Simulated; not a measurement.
# CsFe2As2: the cost of one run

Program: an electronic-structure code. Level of theory: DFT PBEsol, scalar-relativistic, plane waves, PAW. These are calculated values, not measurements.

## 1. Starting point

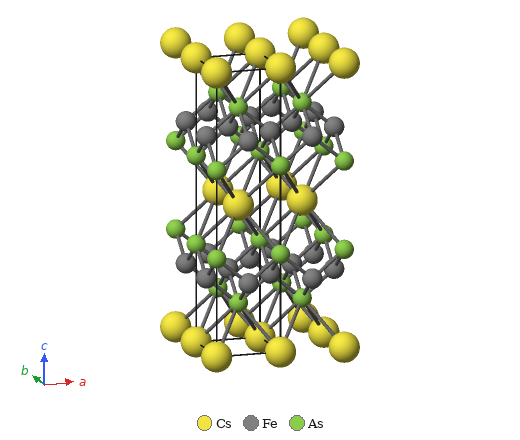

Start, viewed slightly off an axis; caesium yellow, iron grey, arsenic green. 2×2×1 cells are drawn. Atoms on the faces are drawn again on the opposite ones. The cell drawn here is the conventional one.

As a file:

```xyz
5
Lattice="-1.8358 1.8358 8.0064 1.8358 -1.8358 8.0064 1.8358 1.8358 -8.0064" Properties=species:S:1:pos:R:3 pbc="T T T"
Cs    0.0000    0.0000    0.0000
Fe    0.0000    1.8358    4.0032
Fe    1.8358    0.0000    4.0032
As    0.0000    0.0000   10.4986
As    0.0000    0.0000    5.5143
```

The structure comes from the Materials Project (structure only).

(A quick probe on a coarse mesh, which set the mesh and smearing, is not shown.)

## 3. Rough relaxation on the coarse mesh

The input, input.yaml:

```yaml
crystal:
  lattice:
    - [-1.8358357573, 1.8358357573, 8.0064421533]
    - [1.8358357573, -1.8358357573, 8.0064421533]
    - [1.8358357573, 1.8358357573, -8.0064421533]
  atoms:
    - { symbol: Cs, position: [0.0, 0.0, 0.0] }
    - { symbol: Fe, position: [0.75, 0.25, 0.5], spin: 1.33 }
    - { symbol: Fe, position: [0.25, 0.75, 0.5], spin: 1.33 }
    - { symbol: As, position: [0.65563212, 0.65563212, 0.0] }
    - { symbol: As, position: [0.34436788, 0.34436788, 0.0] }
basis:
  ecutwfc: 420
kpoints:
  mp_grid: { grid: [8, 8, 8] }
hamiltonian:
  xc: pbesol
scf:
  occupations: { method: gaussian, width: 0.1 }
output:
  forces: true
  stress: true
  eigenvalues: true
  populations: true
magnetization:
  spin_polarized: true
relax:
  adjacent_minimum: "off"
  f_tol: 0.05
  max_steps: 80
  cell: { stress_tol: 0.5 }
```

The run is started by

```sh
dft run input.yaml --threads 2 --pin off --max-ram 5120MiB --backend cpu --events-out ev --progress --plain --runs-dir out
```

What time and memory should one allow on 2 threads of Oxide Virtual Turin-like (Zen 5), shared host?

About 87 s, with a peak of 0.8 GiB.
